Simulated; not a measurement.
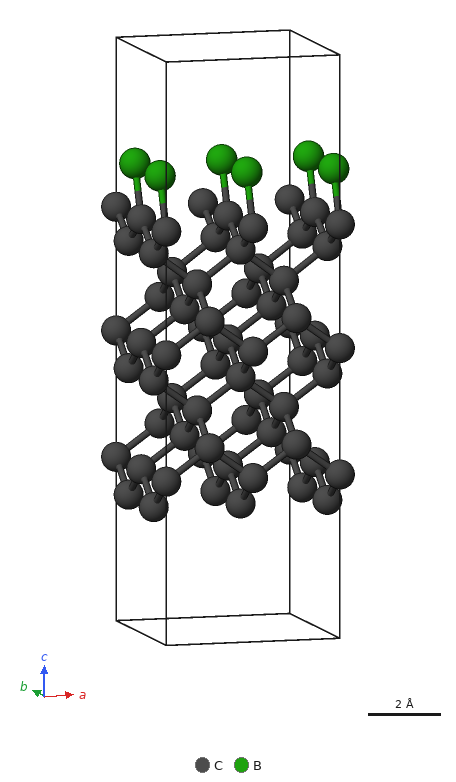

Figure 1. The starting structure (ball-and-stick view of the 2 × 2 repeat of the cell, with the vacuum cut short, seen slightly off an axis). An atom can appear more than once, as a periodic image.

**Geometry relaxation, with input and output: BC10 (part 1 of 4)**

System: BC10 (slab, 11 atoms in the cell).
Method: DFT PBEsol, scalar-relativistic, plane waves, PAW, spin-polarised.

The structure derives from an entry of the Crystallography Open Database. The input holds or restrains some coordinates. Forces given for the steps count only the free coordinates. It belongs to a series of runs on one base structure; here: B over the place (0/4, 1/4) of the surface cell, its height relaxed.

The program's output:
```
Engine: dft, aarch64-unknown-linux-gnu
Pseudopotentials: kind: paw
Pseudopotential: C, paw, valence charge 4, recommended cutoff 420 eV (normal), C.paw
Pseudopotential: B, paw, valence charge 3, recommended cutoff 420 eV (normal), B.paw
Functional definition: PBEsol
  exchange = pbesol_x
  correlation = pbesol_c
Crystal: 11 atoms, lattice volume = 170.474 Å³
Basis set: ecut = 420 eV, 3323 PW (Γ), exchange–correlation on 36×36×384 points (8 copies of the dense FFT grid, shifted against one another)
Bands: 33, of which v1, the nominal top of the filled ones, is band 22 counted from 1 (21 counted from 0)
Symmetry: 2 space group operations
k-points: 36 of 121 (time reversal used)
Non-local potential: C, projectors of the file, l = 0: 2, l = 1: 2, l = 2: 1
Non-local potential: B, projectors of the file, l = 0: 2, l = 1: 2, l = 2: 1
PAW form: soft (Blöchl's): semilocal exchange-correlation on the pseudo side does not see the compensation charge
PAW frozen core: C, regenerated for the run's functional, and the local potential with it (the file was generated under x = pbe(κ = 0.804, μ = 0.2195149727645171), c = pbe(β = 0.06672455060314922))
PAW frozen core: B, regenerated for the run's functional, and the local potential with it (the file was generated under x = pbe(κ = 0.804, μ = 0.2195149727645171), c = pbe(β = 0.06672455060314922))
PAW one-centre angular grid: C, 110 points (default); XC on 64 Gauss nodes
PAW one-centre angular grid: B, 110 points (default); XC on 64 Gauss nodes
Initial density: superposition of atomic densities (neutral atoms: chi_scale 0, normalization atom)
Starting moments: Σ|m| = 1 μB on 1 of 11 sites
Initial wavefunctions: pseudopotential atomic-orbital guess
Functional: x = pbesol(κ = 0.804, μ = 0.12345679012345678), c = pbesol(β = 0.046)
SCF iter   1: F=—  HF=-2614.135252 eV  |F-HF|=—  |Δ(HF+E_count)|=         —  Δρ=4.39e-2 (↑4.39e-2 ↓4.16e-2)  dr2=2.53e1  dr2_m=9.02e-2  M=0.384 μB ∫|m|=0.389 μB  β_m=0.30  ethr=3.10e-3  p=-0.000 e·Å  D=-2.13e-7 V/Å  ΔV_dip=0.00 eV  dr2_dipole=1.02e1  V_vac-E_F(+/−)=7.90/7.90 eV  ⟨swp⟩=8.1  Hψ=13998  notcnv=0  defer=104
efield: sawtooth ramp at fractional position 0.9689 (placed from the atoms, in the widest stretch of the axis that holds none; the zero of the levels goes with the place), width 0.0400; the density the first Hamiltonian is built on has a dipole p = -0.000 e·Å; the dipole correction subtracts the counter field D = -2.13e-7 V/Å, which shifts the + side's vacuum level by +0.00 eV against the − side's; the planar-averaged density in the ramp window peaks in size at 3.0e-7 e/Å³
preconditioner: auto → LDOS  [metal: Δε(μ)=0.027 eV  Ē_g=15.406 eV  σ=0.050 eV  W_gap=0.30  n_scr=18 (ndim 8)  ℏωp=18.6 eV  f_vac=0.529  D(μ)=2.71/eV (n_scr^D=14)]
spin=Collinear: LDOS preconditioning applied to the charge; magnetization (m = ρ↑ − ρ↓) channel mixes plain (no charge-response kernel on spin).
SCF iter   2: F=—  HF=-2612.209324 eV  |F-HF|=—  |Δ(HF+E_count)|=    1.93e0  Δρ=2.79e-2 (↑2.79e-2 ↓2.65e-2)  dr2=6.17e0  dr2_m=5.95e-2  M=0.261 μB ∫|m|=0.270 μB  β_m=0.30  ethr=3.10e-3  p=0.037 e·Å  D=3.89e-2 V/Å  ΔV_dip=-1.05 eV  dr2_dipole=1.48e0  V_vac-E_F(+/−)=6.85/7.90 eV  ⟨swp⟩=2.8  Hψ=4830  notcnv=0  defer=412  κ⁻¹=1.0e0(r=1)
SCF iter   3: F=—  HF=-2611.312859 eV  |F-HF|=—  |Δ(HF+E_count)|=   8.96e-1  Δρ=1.21e-2 (↑1.21e-2 ↓1.15e-2)  dr2=9.24e-1  dr2_m=3.64e-2  M=0.179 μB ∫|m|=0.218 μB  β_m=0.30  ethr=3.10e-3  p=0.054 e·Å  D=5.75e-2 V/Å  ΔV_dip=-1.55 eV  dr2_dipole=1.33e-1  V_vac-E_F(+/−)=6.31/7.87 eV  ⟨swp⟩=2.8  Hψ=4372  notcnv=0  defer=421  κ⁻¹=2.5e-2(r=2)
SCF iter   4: F=—  HF=-2611.196584 eV  |F-HF|=—  |Δ(HF+E_count)|=   1.16e-1  Δρ=5.33e-3 (↑5.33e-3 ↓4.30e-3)  dr2=1.32e-1  dr2_m=1.71e-2  M=0.248 μB ∫|m|=0.253 μB  β_m=0.30  ethr=2.15e-3  p=0.054 e·Å  D=5.68e-2 V/Å  ΔV_dip=-1.53 eV  dr2_dipole=1.31e-2  V_vac-E_F(+/−)=6.28/7.81 eV  ⟨swp⟩=3.6  Hψ=4543  notcnv=0  defer=429  κ⁻¹=1.7e-2(r=3)
SCF iter   5: F=—  HF=-2611.212610 eV  |F-HF|=—  |Δ(HF+E_count)|=   1.60e-2  Δρ=3.67e-3 (↑3.67e-3 ↓3.40e-3)  dr2=2.98e-2  dr2_m=1.16e-2  M=0.174 μB ∫|m|=0.183 μB  β_m=0.30  ethr=3.06e-4  p=0.055 e·Å  D=5.85e-2 V/Å  ΔV_dip=-1.58 eV  dr2_dipole=7.38e-6  V_vac-E_F(+/−)=6.16/7.74 eV  ⟨swp⟩=2.2  Hψ=2733  notcnv=0  defer=428  κ⁻¹=4.0e-4(r=4)
SCF iter   6: F=—  HF=-2611.228085 eV  |F-HF|=—  |Δ(HF+E_count)|=   1.55e-2  Δρ=2.59e-3 (↑2.51e-3 ↓2.59e-3)  dr2=8.08e-2  dr2_m=7.27e-3  M=0.166 μB ∫|m|=0.174 μB  β_m=0.30  ethr=6.94e-5  p=0.054 e·Å  D=5.68e-2 V/Å  ΔV_dip=-1.53 eV  dr2_dipole=4.01e-2  V_vac-E_F(+/−)=6.17/7.70 eV  ⟨swp⟩=3.1  Hψ=4093  notcnv=0  defer=431  κ⁻¹=1.8e-4(r=5)
SCF iter   7: F=—  HF=-2611.233842 eV  |F-HF|=—  |Δ(HF+E_count)|=   5.76e-3  Δρ=1.78e-3 (↑1.78e-3 ↓1.77e-3)  dr2=5.35e-3  dr2_m=4.45e-3  M=0.138 μB ∫|m|=0.148 μB  β_m=0.57  ethr=6.94e-5  p=0.052 e·Å  D=5.48e-2 V/Å  ΔV_dip=-1.48 eV  dr2_dipole=1.80e-3  V_vac-E_F(+/−)=6.19/7.67 eV  ⟨swp⟩=1.2  Hψ=2071  notcnv=0  defer=430
Mixer restart at iter 7: flushing history
spin-set hold released at iteration 7 (site moments contracting): the magnetisation degrees of freedom join the quasi-Newton model from the next iteration; the mixer history was flushed
SCF iter   8: F=—  HF=-2611.240132 eV  |F-HF|=—  |Δ(HF+E_count)|=   6.29e-3  Δρ=1.26e-3 (↑1.10e-3 ↓1.26e-3)  dr2=1.30e-2  dr2_m=1.83e-3  M=0.110 μB ∫|m|=0.122 μB  β_m=0.58  ethr=1.24e-5  p=0.051 e·Å  D=5.44e-2 V/Å  ΔV_dip=-1.47 eV  dr2_dipole=8.15e-3  V_vac-E_F(+/−)=6.21/7.68 eV  ⟨swp⟩=2.3  Hψ=3201  notcnv=0  defer=428
density mixer auto → msr1: a metal under ldos (density of states about μ 0.64 of a free-electron gas's, 18 screened modes)
SCF iter   9: F=—  HF=-2611.241968 eV  |F-HF|=—  |Δ(HF+E_count)|=   1.84e-3  Δρ=9.14e-4 (↑7.98e-4 ↓9.14e-4)  dr2=6.32e-3  dr2_m=1.01e-3  M=0.095 μB ∫|m|=0.107 μB  β_m=0.79  ethr=1.24e-5  p=0.050 e·Å  D=5.31e-2 V/Å  ΔV_dip=-1.43 eV  dr2_dipole=4.27e-3  V_vac-E_F(+/−)=6.24/7.67 eV  ⟨swp⟩=1.4  Hψ=2313  notcnv=0  defer=428
SCF iter  10: F=—  HF=-2611.244558 eV  |F-HF|=—  |Δ(HF+E_count)|=   2.59e-3  Δρ=4.35e-4 (↑4.35e-4 ↓3.47e-4)  dr2=3.36e-4  dr2_m=2.18e-4  M=0.055 μB ∫|m|=0.065 μB  β_m=0.85  ethr=1.24e-5  p=0.047 e·Å  D=4.99e-2 V/Å  ΔV_dip=-1.35 eV  dr2_dipole=7.32e-5  V_vac-E_F(+/−)=6.30/7.65 eV  ⟨swp⟩=2.2  Hψ=2719  notcnv=0  defer=428
SCF iter  11: F=—  HF=-2611.245304 eV  |F-HF|=—  |Δ(HF+E_count)|=   7.46e-4  Δρ=3.02e-4 (↑3.02e-4 ↓1.65e-4)  dr2=1.57e-3  dr2_m=6.36e-5  M=0.029 μB ∫|m|=0.037 μB  β_m=0.85  ethr=7.82e-7  p=0.046 e·Å  D=4.88e-2 V/Å  ΔV_dip=-1.32 eV  dr2_dipole=9.21e-4  V_vac-E_F(+/−)=6.32/7.64 eV  ⟨swp⟩=3.5  Hψ=4640  notcnv=0  defer=425
SCF iter  12: F=—  HF=-2611.245476 eV  |F-HF|=—  |Δ(HF+E_count)|=   1.72e-4  Δρ=2.05e-4 (↑2.05e-4 ↓1.06e-4)  dr2=1.02e-3  dr2_m=2.51e-5  M=0.015 μB ∫|m|=0.023 μB  β_m=0.88  ethr=7.82e-7  p=0.046 e·Å  D=4.88e-2 V/Å  ΔV_dip=-1.32 eV  dr2_dipole=6.07e-4  V_vac-E_F(+/−)=6.32/7.64 eV  ⟨swp⟩=2.1  Hψ=3079  notcnv=0  defer=422
SCF iter  13: F=—  HF=-2611.245545 eV  |F-HF|=—  |Δ(HF+E_count)|=   6.88e-5  Δρ=9.25e-5 (↑9.25e-5 ↓6.22e-5)  dr2=1.72e-4  dr2_m=4.85e-6  M=0.002 μB ∫|m|=0.010 μB  β_m=0.88  ethr=7.82e-7  p=0.046 e·Å  D=4.90e-2 V/Å  ΔV_dip=-1.32 eV  dr2_dipole=9.61e-5  V_vac-E_F(+/−)=6.32/7.64 eV  ⟨swp⟩=2.5  Hψ=3157  notcnv=0  defer=422
SCF iter  14: F=—  HF=-2611.245554 eV  |F-HF|=—  |Δ(HF+E_count)|=   8.95e-6  Δρ=3.18e-5 (↑2.76e-5 ↓3.18e-5)  dr2=8.83e-6  dr2_m=4.97e-7  M=-0.003 μB ∫|m|=0.005 μB  β_m=0.83  ethr=2.33e-8  p=0.046 e·Å  D=4.91e-2 V/Å  ΔV_dip=-1.33 eV  dr2_dipole=2.37e-6  V_vac-E_F(+/−)=6.32/7.65 eV  ⟨swp⟩=26.6  Hψ=31841  notcnv=0
SCF iter  15: F=—  HF=-2611.245554 eV  |F-HF|=—  |Δ(HF+E_count)|=   8.84e-7  Δρ=1.65e-5 (↑1.65e-5 ↓1.30e-5)  dr2=1.31e-6  dr2_m=1.18e-7  M=-0.003 μB ∫|m|=0.004 μB  β_m=0.75  ethr=2.05e-8  p=0.046 e·Å  D=4.92e-2 V/Å  ΔV_dip=-1.33 eV  dr2_dipole=1.41e-8  V_vac-E_F(+/−)=6.32/7.65 eV  ⟨swp⟩=17.1  Hψ=22961  notcnv=0
SCF iter  16: F=—  HF=-2611.245555 eV  |F-HF|=—  |Δ(HF+E_count)|=   2.26e-7  Δρ=5.65e-6 (↑5.27e-6 ↓5.65e-6)  dr2=4.51e-7  dr2_m=2.89e-8  M=-0.003 μB ∫|m|=0.004 μB  β_m=0.75  ethr=3.05e-9  p=0.046 e·Å  D=4.91e-2 V/Å  ΔV_dip=-1.33 eV  dr2_dipole=2.52e-7  V_vac-E_F(+/−)=6.32/7.65 eV  ⟨swp⟩=15.6  Hψ=21105  notcnv=0
SCF iter  17: F=—  HF=-2611.245555 eV  |F-HF|=—  |Δ(HF+E_count)|=   1.44e-7  Δρ=2.84e-6 (↑2.48e-6 ↓2.84e-6)  dr2=8.38e-9  dr2_m=9.72e-9  M=-0.003 μB ∫|m|=0.004 μB  β_m=0.79  ethr=1.05e-9  p=0.046 e·Å  D=4.91e-2 V/Å  ΔV_dip=-1.33 eV  dr2_dipole=5.06e-10  V_vac-E_F(+/−)=6.32/7.65 eV  ⟨swp⟩=14.2  Hψ=18225  notcnv=0
SCF iter  18: F=—  HF=-2611.245555 eV  |F-HF|=—  |Δ(HF+E_count)|=   2.47e-8  Δρ=2.31e-6 (↑2.31e-6 ↓1.95e-6)  dr2=6.86e-9  dr2_m=6.69e-9  M=-0.003 μB ∫|m|=0.003 μB  β_m=0.90  ethr=1.95e-11  p=0.046 e·Å  D=4.91e-2 V/Å  ΔV_dip=-1.33 eV  dr2_dipole=1.36e-9  V_vac-E_F(+/−)=6.32/7.65 eV  ⟨swp⟩=12.1  Hψ=16927  notcnv=0
SCF iter  19: F=—  HF=-2611.245555 eV  |F-HF|=—  |Δ(HF+E_count)|=   1.41e-8  Δρ=2.08e-6 (↑2.08e-6 ↓1.92e-6)  dr2=3.31e-9  dr2_m=5.85e-9  M=-0.003 μB ∫|m|=0.003 μB  β_m=0.95  ethr=1.59e-11  p=0.046 e·Å  D=4.91e-2 V/Å  ΔV_dip=-1.33 eV  dr2_dipole=7.90e-11  V_vac-E_F(+/−)=6.32/7.65 eV  ⟨swp⟩=10.8  Hψ=15838  notcnv=0
SCF iter  20: F=—  HF=-2611.245555 eV  |F-HF|=—  |Δ(HF+E_count)|=   1.66e-8  Δρ=1.92e-6 (↑1.92e-6 ↓1.87e-6)  dr2=2.50e-9  dr2_m=5.23e-9  M=-0.003 μB ∫|m|=0.003 μB  β_m=0.97  ethr=7.69e-12  p=0.046 e·Å  D=4.91e-2 V/Å  ΔV_dip=-1.33 eV  dr2_dipole=5.78e-10  V_vac-E_F(+/−)=6.32/7.65 eV  ⟨swp⟩=11.1  Hψ=15746  notcnv=0
SCF iter  21: F=—  HF=-2611.245555 eV  |F-HF|=—  |Δ(HF+E_count)|=   2.93e-8  Δρ=1.77e-6 (↑1.77e-6 ↓1.71e-6)  dr2=3.38e-9  dr2_m=4.39e-9  M=-0.003 μB ∫|m|=0.003 μB  β_m=0.99  ethr=5.81e-12  p=0.046 e·Å  D=4.91e-2 V/Å  ΔV_dip=-1.33 eV  dr2_dipole=2.13e-10  V_vac-E_F(+/−)=6.32/7.65 eV  ⟨swp⟩=11.8  Hψ=16650  notcnv=0
SCF iter  22: F=-2611.245555 eV  HF=-2611.245555 eV  |F-HF|=6.50e-10  |Δ(HF+E_count)|=   4.22e-8  Δρ=1.58e-6 (↑1.47e-6 ↓1.58e-6)  dr2=3.42e-9  dr2_m=3.28e-9  M=-0.002 μB ∫|m|=0.003 μB  ethr=5.81e-12  p=0.046 e·Å  D=4.91e-2 V/Å  ΔV_dip=-1.33 eV  dr2_dipole=2.15e-12  V_vac-E_F(+/−)=6.32/7.65 eV  ⟨swp⟩=12.9  Hψ=17976  notcnv=0
WARN: the starting moments were not kept: the SCF closed with an absolute magnetisation of 2.5e-3 μB, where they sum to 1 μB in size (1 site). That is at most 0.1 of that sum. Measured as dr2_m measures the in/out step, that magnetisation stands 4.2e-6 eV from none, at or under the dr2_threshold of 1.0e-5 eV: it is no larger than a step whose dr2_m would equal this threshold. The system may hold no moment; this SCF shows only that its start led to no more than that. To try another start: raise the starting moments (crystal.atoms[].spin, magnetization.per_species, magnetization.initial_magnetization, or on a non-collinear deck that types none of these the spinor_matrix: blocks that start its atoms; where the total moment is fixed, keep their sum and leave initial_magnetization as it is; typed ones take the place of any that the run laid by itself, positive ones on a crystal's lanthanoids without a Hubbard term where scf.initial_density.shell_occupations: [] is typed) or, if the notice of its spin-set hold's release reads "site moments contracting" or "site moments show no strong build", lengthen the hold (scf.mixing.spin_hold: { on: { confirm: 4 } }). Each may lead to a state that holds a moment. A second SCF, from the converged charge density, with the starting moments and any scf.initial_density.shell_occupations laid on it anew, would have followed, and was not run: the deck does not ask for one (magnetization.retry_lost_moments is false, the default). To let it run, set magnetization.retry_lost_moments: true and run the deck again, where that key's refused combinations let it; where memory then withholds it, that run's warning says so.
SCF 1 converged in 22 iterations: F = -2611.245555 eV  dr2 = 3.42e-9
  greatest PAW one-centre occupation: 0.663 electrons in one spin orbital (limit 2), on the C atom at site 9 (counted from 0), in its partial waves of l = 0
relax step   1: F+E_penalty+E_count = -2611.24555488 eV  Δ(F+E_penalty+E_count) = +0.000e0 eV  max|allowed force component| = 3.791e-1 eV/Å  Δτ_max = 0.0000 Å  (22 SCF iters, dr2 threshold 1.00e-5 eV, accepted)
Initial density: handed on by an earlier stage of this run
Starting moments: Σ|m| = 1 μB on 1 of 11 sites; this step starts from the density that it was given
Initial wavefunctions: those handed on with the density
iter 1 solved again at ethr=3.05e-6 eV; its pass at ethr=3.10e-3 eV (dr2=1.31e-3 eV) is discarded
```

Timing: the PBEsol relaxation behind this (11 atoms in its input) took 5.3 min (wall time) on 2 threads of Arm Neoverse V2, with a peak memory of 0.6 GiB. Command: `dft run input.yaml --threads 2 --pin off --max-ram 5120MiB --backend cpu --events-out ev --progress --plain --runs-dir out`. The host was shared, and the program was a development build.
